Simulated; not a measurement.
## SbP (model structure) sheet: optical absorption

Wanted: the polarisability per area and the absorbance of a SbP (model structure) sheet. The structure is a model built here, which may or may not match a known phase.

Method: DFT, PBE, plane-wave PAW, default files, scalar-relativistic, independent-particle optical response without local fields.

## 1. The structure

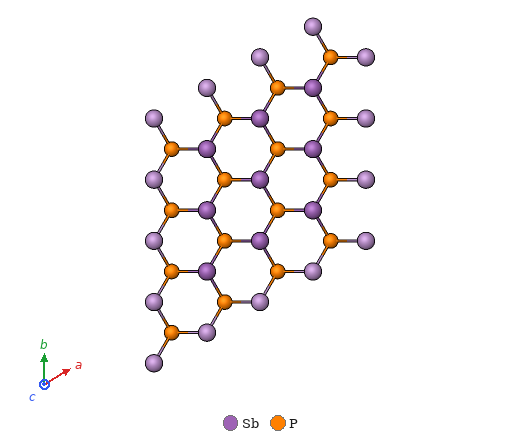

The starting structure, seen from above (antimony purple, phosphorus orange). 3×3×1 cells are drawn. Some periodic images of atoms are drawn too.

The cell holds 2 atoms: 1 Sb and 1 P. Its edges and angles: a = 3.895 Å, b = 3.895 Å, c = 26.468 Å, α = 90.0°, β = 90.0°, γ = 60.0°. All As replaced by P in a single layer of SbAs. Vacuum lies along c. The height across the vacuum is the one that the program set for its solve, not the one typed.

## 2. Relaxation

Spectra hang on bond lengths, so the cell is first brought to its minimum.

This step: DFT, PBE, plane-wave PAW, default files, scalar-relativistic, relaxation.

The input, input.yaml:

```yaml
crystal:
  lattice:
    - [3.89524752, 0.0, 0.0]
    - [1.94762376, 3.37338332, 0.0]
    - [0.0, 0.0, 17.39222307]
  atoms:
    - { symbol: Sb, position: [0.66666667, 0.66666667, 0.53834886] }
    - { symbol: P, position: [0.0, 0.0, 0.46165114] }
  periodic: [true, true, false]
kpoints:
  mp_grid: { grid: [8, 8, 1] }
scf:
  occupations: { method: fermi_dirac, width: 0.05 }
hamiltonian:
  xc: pbe
  pseudopotentials: { kind: paw }
output:
  forces: true
  stress: true
relax:
  f_tol: 0.02
  max_steps: 50
  cell: {}
```

Started as:

```
dft run input.yaml --threads 4 --pin off --max-ram 8192MiB --backend cpu --events-out ev --progress --plain --runs-dir out
```

Numbers of over 12 decimals in the logs are rounded to 6 here.

Output:

```text
Warning: crystal.periodic: the lattice vector that does not repeat stood 0.000° off the slab's normal, 17.392 Å along it as the deck builds it. The run solves the slab on a vector along the normal, 26.468 Å long, with every atom where it was (on the deck's vector they left 16.06 Å outside them, and the widest stretch free of ions among them is 1.33 Å). A fractional position that the run reports is one of the run's ce [...]
crystal.periodic: the lattice vector that does not repeat stood 0.000° off the slab's normal, 17.392 Å along it as the deck builds it. The run solves the slab on a vector along the normal, 26.468 Å long, with every atom where it was (on the deck's vector they left 16.06 Å outside them, and the widest stretch free of ions among them is 1.33 Å). A fractional position that the run reports is one of the run's cell, which [...]
Engine: dft, x86_64-unknown-linux-gnu
Pseudopotentials: kind: paw
Pseudopotential: Sb, paw, valence charge 15, recommended cutoff 420 eV (normal), Sb.paw
Pseudopotential: P, paw, valence charge 5, recommended cutoff 420 eV (normal), P.paw
Functional definition: PBE
  parameter kappa = 0.804
  parameter beta = 0.066725
  exchange = pbe_x(kappa = kappa, mu = beta*pi^2/3)
  correlation = pbe_c(beta = beta)
Crystal: 2 atoms, lattice volume = 347.792 Å³
Basis set: ecut = 420 eV, 6893 PW (Γ), exchange–correlation on 54×54×360 points (8 copies of the dense FFT grid, shifted against one another)
Bands: 14, of which v1, the nominal top of the filled ones, is band 10 counted from 1 (9 counted from 0)
Symmetry: 6 space group operations
Space group: P3m1 (ITA 156), of the structure as read, at distance tolerance 7.0e-5 Å
k-points: 10 of 64 (time reversal used)
Non-local potential: Sb, projectors of the file, l = 0: 2, l = 1: 2, l = 2: 2, l = 3: 2
Non-local potential: P, projectors of the file, l = 0: 2, l = 1: 2, l = 2: 2
PAW form: soft (Blöchl's): semilocal exchange-correlation on the pseudo side does not see the compensation charge
PAW one-centre angular grid: Sb, 590 points (default); XC on 64 Gauss nodes
PAW one-centre angular grid: P, 110 points (default); XC on 64 Gauss nodes
Initial density: superposition of atomic densities (neutral atoms: chi_scale 0, normalization atom), corrected by the library's trained network
Initial wavefunctions: pseudopotential atomic-orbital guess
Functional: x = pbe(κ = 0.804, μ = 0.219515), c = pbe(β = 0.066725)
SCF iter   1: F=—  HF=-7239.810609 eV  |F-HF|=—  |Δ(HF+E_count)|=         —  Δρ=1.30e-3  dr2=3.13e-2  ethr=1.77e-3  ⟨swp⟩=12.2  Hψ=1341  notcnv=0
preconditioner: auto → none  [insulator: Δε(μ)=1.229 eV  Ē_g=8.508 eV  σ=0.050 eV  W_gap=1.00  n_scr=14 (ndim 8)  ℏωp=6.3 eV  f_vac=0.779  D(μ)=0.00/eV (n_scr^D=0)  ε∞_Penn≈1.5]
SCF iter   2: F=—  HF=-7239.833437 eV  |F-HF|=—  |Δ(HF+E_count)|=   2.28e-2  Δρ=2.50e-3  dr2=2.03e-1  ethr=1.56e-4  ⟨swp⟩=5.0  Hψ=456  notcnv=0
SCF iter   3: F=—  HF=-7239.807780 eV  |F-HF|=—  |Δ(HF+E_count)|=   2.57e-2  Δρ=3.39e-4  dr2=1.08e-3  ethr=1.56e-4  ⟨swp⟩=4.9  Hψ=322  notcnv=0
SCF iter   4: F=—  HF=-7239.808149 eV  |F-HF|=—  |Δ(HF+E_count)|=   3.69e-4  Δρ=1.33e-4  dr2=7.94e-5  ethr=5.41e-6  ⟨swp⟩=3.7  Hψ=327  notcnv=0
SCF iter   5: F=—  HF=-7239.808210 eV  |F-HF|=—  |Δ(HF+E_count)|=   6.11e-5  Δρ=4.89e-5  dr2=8.15e-6  ethr=3.97e-7  ⟨swp⟩=3.4  Hψ=277  notcnv=0
SCF iter   6: F=—  HF=-7239.808214 eV  |F-HF|=—  |Δ(HF+E_count)|=   3.28e-6  Δρ=1.96e-5  dr2=1.15e-6  ethr=4.07e-8  ⟨swp⟩=2.7  Hψ=267  notcnv=0
SCF iter   7: F=-7239.808214 eV  HF=-7239.808214 eV  |F-HF|=1.69e-8  |Δ(HF+E_count)|=   9.97e-8  Δρ=5.25e-6  dr2=7.25e-8  ethr=5.00e-10  ⟨swp⟩=5.8  Hψ=757  notcnv=0
SCF 1 converged in 7 iterations: F = -7239.808214 eV  dr2 = 7.25e-8
  greatest PAW one-centre occupation: 0.996 electrons in one spin orbital (limit 2), on the Sb atom at site 0 (counted from 0), in its partial waves of l = 2
relax step   1: F+E_penalty+E_count = -7239.80821369 eV  Δ(F+E_penalty+E_count) = +0.000e0 eV  max|allowed force component| = 4.996e-1 eV/Å  Δτ_max = 0.0000 Å  P = -1.636 N/m  Ω = 347.792 Å³  fix = [c, alpha, beta]  reactions: c -0.000 N/m  (7 SCF iters, dr2 threshold 1.00e-7 eV, accepted)
Crystal: 2 atoms, lattice volume = 323.873 Å³
Basis set: ecut = 420 eV, 6365 PW (Γ), exchange–correlation on 54×54×360 points (8 copies of the dense FFT grid, shifted against one another)
Initial density: handed on by an earlier stage of this run
Initial wavefunctions: those handed on with the density
iter 1 solved again at ethr=4.37e-4 eV; its pass at ethr=3.10e-3 eV (dr2=8.73e-2 eV) is discarded
SCF iter   1: F=—  HF=-7239.805600 eV  |F-HF|=—  |Δ(HF+E_count)|=         —  Δρ=3.47e-3  dr2=8.81e-2  ethr=4.37e-4  ⟨swp⟩=2.0  Hψ=1404  notcnv=0
preconditioner: auto → none  [insulator: Δε(μ)=1.397 eV  Ē_g=8.387 eV  σ=0.050 eV  W_gap=1.00  n_scr=14 (ndim 8)  ℏωp=6.5 eV  f_vac=0.768  D(μ)=0.00/eV (n_scr^D=0)  ε∞_Penn≈1.6]
SCF iter   2: F=—  HF=-7239.790147 eV  |F-HF|=—  |Δ(HF+E_count)|=   1.55e-2  Δρ=2.50e-3  dr2=1.23e-1  ethr=4.37e-4  ⟨swp⟩=3.7  Hψ=349  notcnv=0
SCF iter   3: F=—  HF=-7239.803321 eV  |F-HF|=—  |Δ(HF+E_count)|=   1.32e-2  Δρ=2.70e-3  dr2=2.55e-1  ethr=4.37e-4  ⟨swp⟩=4.9  Hψ=343  notcnv=0
SCF iter   4: F=—  HF=-7239.776979 eV  |F-HF|=—  |Δ(HF+E_count)|=   2.63e-2  Δρ=8.51e-4  dr2=1.37e-3  ethr=4.37e-4  ⟨swp⟩=3.3  Hψ=265  notcnv=0
SCF iter   5: F=—  HF=-7239.777026 eV  |F-HF|=—  |Δ(HF+E_count)|=   4.68e-5  Δρ=2.17e-4  dr2=2.45e-4  ethr=6.84e-6  ⟨swp⟩=3.6  Hψ=278  notcnv=0
SCF iter   6: F=—  HF=-7239.776983 eV  |F-HF|=—  |Δ(HF+E_count)|=   4.25e-5  Δρ=5.77e-5  dr2=6.20e-6  ethr=1.22e-6  ⟨swp⟩=2.6  Hψ=244  notcnv=0
SCF iter   7: F=—  HF=-7239.776996 eV  |F-HF|=—  |Δ(HF+E_count)|=   1.28e-5  Δρ=1.43e-5  dr2=9.49e-7  ethr=3.10e-8  ⟨swp⟩=3.3  Hψ=302  notcnv=0
SCF iter   8: F=-7239.776996 eV  HF=-7239.776996 eV  |F-HF|=4.44e-8  |Δ(HF+E_count)|=   1.37e-7  Δρ=3.33e-6  dr2=6.10e-8  ethr=1.00e-9  ⟨swp⟩=6.8  Hψ=605  notcnv=0
SCF 2 converged in 8 iterations: F = -7239.776996 eV  dr2 = 6.10e-8
relax step   2: F+E_penalty+E_count = -7239.77699605 eV  Δ(F+E_penalty+E_count) = +3.122e-2 eV  max|allowed force component| = 1.506e0 eV/Å  Δτ_max = 0.1189 Å  P = -1.308 N/m  Ω = 323.873 Å³  energy of the carried Pulay correction = +6.547e-4 eV  fix = [c, alpha, beta]  (8 SCF iters, dr2 threshold 2.00e-7 eV, rejected (line search))
Crystal: 2 atoms, lattice volume = 336.024 Å³
Basis set: ecut = 420 eV, 6569 PW (Γ), exchange–correlation on 54×54×360 points (8 copies of the dense FFT grid, shifted against one another)
iter 1 solved again at ethr=1.79e-4 eV; its pass at ethr=3.10e-3 eV (dr2=3.58e-2 eV) is discarded
SCF iter   1: F=—  HF=-7239.879068 eV  |F-HF|=—  |Δ(HF+E_count)|=         —  Δρ=2.26e-3  dr2=3.63e-2  ethr=1.79e-4  ⟨swp⟩=2.4  Hψ=1351  notcnv=0
preconditioner: auto → none  [insulator: Δε(μ)=1.856 eV  Ē_g=8.496 eV  σ=0.050 eV  W_gap=1.00  n_scr=14 (ndim 8)  ℏωp=6.4 eV  f_vac=0.778  D(μ)=0.00/eV (n_scr^D=0)  ε∞_Penn≈1.6]
SCF iter   2: F=—  HF=-7239.869557 eV  |F-HF|=—  |Δ(HF+E_count)|=   9.51e-3  Δρ=1.41e-3  dr2=2.60e-2  ethr=1.79e-4  ⟨swp⟩=4.2  Hψ=324  notcnv=0
SCF iter   3: F=—  HF=-7239.874958 eV  |F-HF|=—  |Δ(HF+E_count)|=   5.40e-3  Δρ=1.48e-3  dr2=7.39e-2  ethr=1.30e-4  ⟨swp⟩=4.8  Hψ=333  notcnv=0  recentre
SCF iter   4: F=—  HF=-7239.866251 eV  |F-HF|=—  |Δ(HF+E_count)|=   8.71e-3  Δρ=4.84e-4  dr2=5.24e-4  ethr=1.30e-4  ⟨swp⟩=2.9  Hψ=235  notcnv=0
SCF iter   5: F=—  HF=-7239.866189 eV  |F-HF|=—  |Δ(HF+E_count)|=   6.17e-5  Δρ=1.08e-4  dr2=3.07e-5  ethr=2.62e-6  ⟨swp⟩=3.4  Hψ=293  notcnv=0
SCF iter   6: F=—  HF=-7239.866181 eV  |F-HF|=—  |Δ(HF+E_count)|=   8.46e-6  Δρ=2.57e-5  dr2=1.97e-6  ethr=1.53e-7  ⟨swp⟩=2.7  Hψ=272  notcnv=0
SCF iter   7: F=—  HF=-7239.866192 eV  |F-HF|=—  |Δ(HF+E_count)|=   1.14e-5  Δρ=8.57e-6  dr2=2.22e-7  ethr=9.84e-9  ⟨swp⟩=3.2  Hψ=268  notcnv=0
SCF iter   8: F=—  HF=-7239.866192 eV  |F-HF|=—  |Δ(HF+E_count)|=   5.32e-8  Δρ=1.55e-6  dr2=1.12e-8  ethr=1.11e-9  ⟨swp⟩=2.1  Hψ=259  notcnv=0
SCF iter   9: F=—  HF=-7239.866192 eV  |F-HF|=—  |Δ(HF+E_count)|=   2.80e-9  Δρ=4.50e-7  dr2=4.10e-10  ethr=5.59e-11  ⟨swp⟩=3.2  Hψ=252  notcnv=0
SCF iter  10: F=—  HF=-7239.866192 eV  |F-HF|=—  |Δ(HF+E_count)|=  1.26e-10  Δρ=1.33e-7  dr2=1.02e-10  ethr=2.05e-12  ⟨swp⟩=3.4  Hψ=290  notcnv=0
SCF iter  11: F=-7239.866192 eV  HF=-7239.866192 eV  |F-HF|=2.18e-11  |Δ(HF+E_count)|=  2.46e-11  Δρ=3.33e-8  dr2=2.19e-12  ethr=1.00e-12  ⟨swp⟩=7.0  Hψ=872  notcnv=0
SCF 3 converged in 11 iterations: F = -7239.866192 eV  dr2 = 2.19e-12
relax step   3: F+E_penalty+E_count = -7239.86619230 eV  Δ(F+E_penalty+E_count) = -5.798e-2 eV  max|allowed force component| = 1.059e-1 eV/Å  Δτ_max = 0.0399 Å  P = -1.345 N/m  Ω = 336.024 Å³  energy of the carried Pulay correction = +3.164e-4 eV  fix = [c, alpha, beta]  reactions: c -0.000 N/m  (11 SCF iters, accepted)
[...]
relax step   4: F+E_penalty+E_count = -7239.88604856 eV  Δ(F+E_penalty+E_count) = -1.986e-2 eV  max|allowed force component| = 1.082e-1 eV/Å  Δτ_max = 0.0075 Å  P = -0.707 N/m  Ω = 327.309 Å³  energy of the carried Pulay correction = +5.578e-4 eV  fix = [c, alpha, beta]  reactions: c -0.000 N/m  (7 SCF iters, dr2 threshold 2.00e-7 eV, accepted)
[...]
relax step   5: F+E_penalty+E_count = -7239.89243237 eV  Δ(F+E_penalty+E_count) = -6.384e-3 eV  max|allowed force component| = 1.528e-2 eV/Å  Δτ_max = 0.0023 Å  P = -0.030 N/m  Ω = 320.009 Å³  energy of the carried Pulay correction = +7.649e-4 eV  fix = [c, alpha, beta]  reactions: c -0.000 N/m  (7 SCF iters, dr2 threshold 2.00e-7 eV, accepted)
Basis set: ecut = 420 eV, 6281 PW (Γ), exchange–correlation on 50×50×360 points (8 copies of the dense FFT grid, shifted against one another)
Initial wavefunctions: pseudopotential atomic-orbital guess (no wavefunctions were taken with the density)
iter 1 solved again at ethr=2.64e-6 eV; its pass at ethr=3.10e-3 eV (dr2=5.28e-4 eV) is discarded
SCF iter   1: F=—  HF=-7239.891712 eV  |F-HF|=—  |Δ(HF+E_count)|=         —  Δρ=2.77e-5  dr2=2.85e-7  ethr=2.64e-6  ⟨swp⟩=5.0  Hψ=1901  notcnv=0
eigensolver tolerance schedule: the retry pair's looser diagonalisation over-reported the residual by 1851.89 of it (diagonalisation noise at an unbounded share of the residual, at the tolerance the schedule requests for it); recorded, not acted on — ethr = c·dr2/N_el stays at c = 1.0e-1
preconditioner: auto → none  [insulator: Δε(μ)=1.781 eV  Ē_g=8.706 eV  σ=0.050 eV  W_gap=1.00  n_scr=14 (ndim 8)  ℏωp=6.6 eV  f_vac=0.775  D(μ)=0.00/eV (n_scr^D=0)  ε∞_Penn≈1.6]
SCF iter   2: F=—  HF=-7239.891721 eV  |F-HF|=—  |Δ(HF+E_count)|=   8.13e-6  Δρ=1.44e-5  dr2=1.53e-7  ethr=1.42e-9  ⟨swp⟩=4.4  Hψ=348  notcnv=0
SCF iter   3: F=—  HF=-7239.891721 eV  |F-HF|=—  |Δ(HF+E_count)|=   4.52e-7  Δρ=7.51e-6  dr2=1.30e-6  ethr=7.65e-10  ⟨swp⟩=2.7  Hψ=278  notcnv=0  recentre
SCF iter   4: F=—  HF=-7239.891721 eV  |F-HF|=—  |Δ(HF+E_count)|=   1.05e-7  Δρ=1.51e-6  dr2=5.08e-9  ethr=7.65e-10  ⟨swp⟩=3.1  Hψ=236  notcnv=0
SCF iter   5: F=—  HF=-7239.891721 eV  |F-HF|=—  |Δ(HF+E_count)|=   3.43e-9  Δρ=5.84e-7  dr2=4.04e-10  ethr=2.54e-11  ⟨swp⟩=3.3  Hψ=248  notcnv=0
SCF iter   6: F=—  HF=-7239.891721 eV  |F-HF|=—  |Δ(HF+E_count)|=  3.46e-10  Δρ=7.88e-8  dr2=1.99e-11  ethr=2.02e-12  ⟨swp⟩=2.1  Hψ=251  notcnv=0
SCF iter   7: F=-7239.891721 eV  HF=-7239.891721 eV  |F-HF|=1.18e-11  |Δ(HF+E_count)|=  1.82e-12  Δρ=2.69e-8  dr2=1.89e-12  ethr=1.00e-12  ⟨swp⟩=10.0  Hψ=822  notcnv=0
SCF 6 converged in 7 iterations: F = -7239.891721 eV  dr2 = 1.89e-12
relax step   6: F+E_penalty+E_count = -7239.89172088 eV  Δ(F+E_penalty+E_count) = +7.115e-4 eV  max|allowed force component| = 1.498e-2 eV/Å  Δτ_max = 0.0000 Å  P = -0.031 N/m  Ω = 320.009 Å³  fix = [c, alpha, beta]  reactions: c -0.000 N/m  stress off target by 3.15e-2 N/m on what of the cell is left free  SCF on the basis re-selected at this cell (its energy is not comparable with the rows above)  (7 SCF iters)
basis re-selected at this cell: Δ(F+E_penalty+E_count) = +7.115e-4 eV, ΔP = -0.001 N/m vs the last step (what re-selecting the basis moved, of the pressure what is left beyond the Pulay correction that the steps carried, after the strain that the cell walked since its last selection, with what the two solves' SCF thresholds leave and, on support functions, any second-order correction that the steps lacked; it is no measure of the basis error at this ecutwfc). The dense FFT grid was sized anew with the basis: this SCF ran on 25×25×180 points, the steps before it on 27×27×180, so part of this shift can come from that change (see relax.cell in the input reference). [rest of the remark cut]
SCF converged after 7 iterations
Free energy (F): -7239.891721 eV
Harris-Foulkes:  -7239.891721 eV  (|F-HF|=1.18e-11)
Internal energy: -7239.891721 eV  (E = F + TS)
E sigma→0 (E₀):  -7239.891721 eV
Fermi energy:    -4.726610 eV
--- Per-component energies (eV) ---
  E_band       = -439.920383
  E_kinetic    = 274.571945
  E_local      = -18724.911782  (includes V_loc(G=0)·N_el)
  E_nonlocal   = 396.736937
  E_hartree    = 9135.560291
  E_xc         = -198.312318
  E_vxc        = -154.762766  (∫ρ·V_xc dr)
  E_paw        = -5145.103706  (= ΣΔE_a)
  E_vpaw       = -502.675285  (= ΣTr[D̂ρ^β])
  E_aug_tail   = 0.000002  (compensation charges beyond the density's cutoff)
  E_ewald      = 7021.566911
  E_smearing   = -0.000000  (= −TS)
  E_closure    = -0.000000  (closes the sum)
  Σ components = -7239.891721   (vs F -7239.891721, Δ=0.00e0)
--- Forces (eV/Å), atoms counted from 1 ---
  atom   1  Sb    -0.00000000     0.00000000    -0.01497543
  atom   2  P      0.00000000    -0.00000000     0.01497501
  max |Σ_I F_I| component: 4.16e-7 eV/Å
--- 2D stress c σ (N/m, compression-positive) ---
       -0.031476       0.000000      -0.000000
        0.000000      -0.031476      -0.000000
       -0.000000      -0.000000      -0.000000
  P = ½ c Tr σ = -0.0315 N/m
--- Relaxed structure (5 steps of the walk, 4 accepted, 1 SCFs on fresh bases) ---
  F+E_penalty+E_count = -7239.89172088 eV   max|allowed force component| = 1.498e-2 eV/Å   (the final SCF, on the basis selected at the relaxed cell)
  cell:  # Å, volume = 320.0090 Å³
    - [3.736424, 0, 0]
    - [1.868212, 3.235838, 0]
    - [0, 0, 26.467888]
  atoms:
    - { symbol: Sb, position: [0.666667, 0.666667, 0.355631] }
    - { symbol: P, position: [1.4476965067672833e-18, 0, 0.301476] }
```

Run time: 3.9 s. Hardware: 4 threads of AMD EPYC 9R45, shared host; peak memory 0.57 GiB; 14 s of CPU time.

With the open boundary the program solves in a cell lengthened to 26.5 Å along the normal; volumes below are of that cell.

Step by step:

```
step  energy less that of the first step (eV)  largest force component (eV/Å)  volume (Å³)
   1                                   0.0000                          0.4996       347.79
   2                                   0.0312                          1.5063       323.87
   3                                  -0.0580                          0.1059       336.02
   4                                  -0.0778                          0.1082       327.31
   5                                  -0.0842                          0.0153       320.01
  6*                                  -0.0835                          0.0150       320.01
```

Relaxation steps marked * repeat the geometry before them on a plane-wave basis chosen anew for their cell, so energy and pressure can jump there. Relaxation step 2 was tried and not accepted.

Forces are held to the 6 operations that the run works with; a distortion that breaks them can't arise in this run.

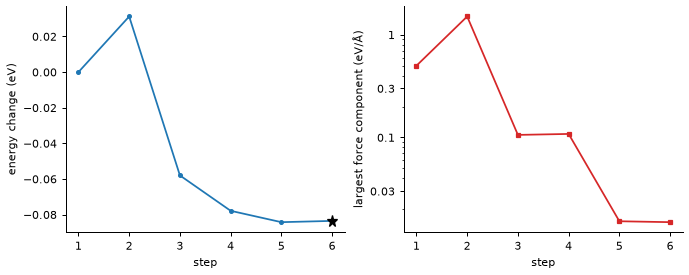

Energy and largest force along the relaxation. Stars mark steps on a basis chosen anew.

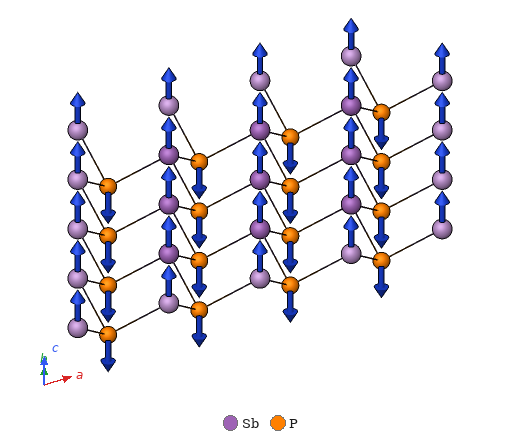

Displacements in the relaxation, exaggerated, measured against the changing cell; the longest in the cell stands for 0.05 Å. 3×3×1 cells are drawn. Some periodic images of atoms are drawn too.

```
cell as run  before  after  change
      a (Å)   3.895  3.736  -4.1 %
      b (Å)   3.895  3.736  -4.1 %
```

The atoms that moved most (Å, along periodic axes as changes of fractional coordinates times the final cell, across vacuum about the mean position):

```
atom     dx     dy      dz  length
 Sb1  0.000  0.000   0.050   0.050
  P2  0.000  0.000  -0.050   0.050
```

Final coordinates:

```xyz
2
Lattice="3.7364 0.0000 0.0000 1.8682 3.2358 0.0000 0.0000 0.0000 26.4679" Properties=species:S:1:pos:R:3
Sb    3.7364    2.1572    9.4128
P     0.0000    0.0000    7.9794
```

The relaxation ends with a largest force component of 0.015 eV/Å.

[end of part 1 of 2]

[Logs are printed without paths, hosts, clocks, repeated set-up lines and the standing remarks that a program may print on its own settings, such as how far it seeks lower states.]

[Hosts, paths, dates, database ids (printed as entryN), source tags and the programs' standing remarks are cut or masked in the printed files.]
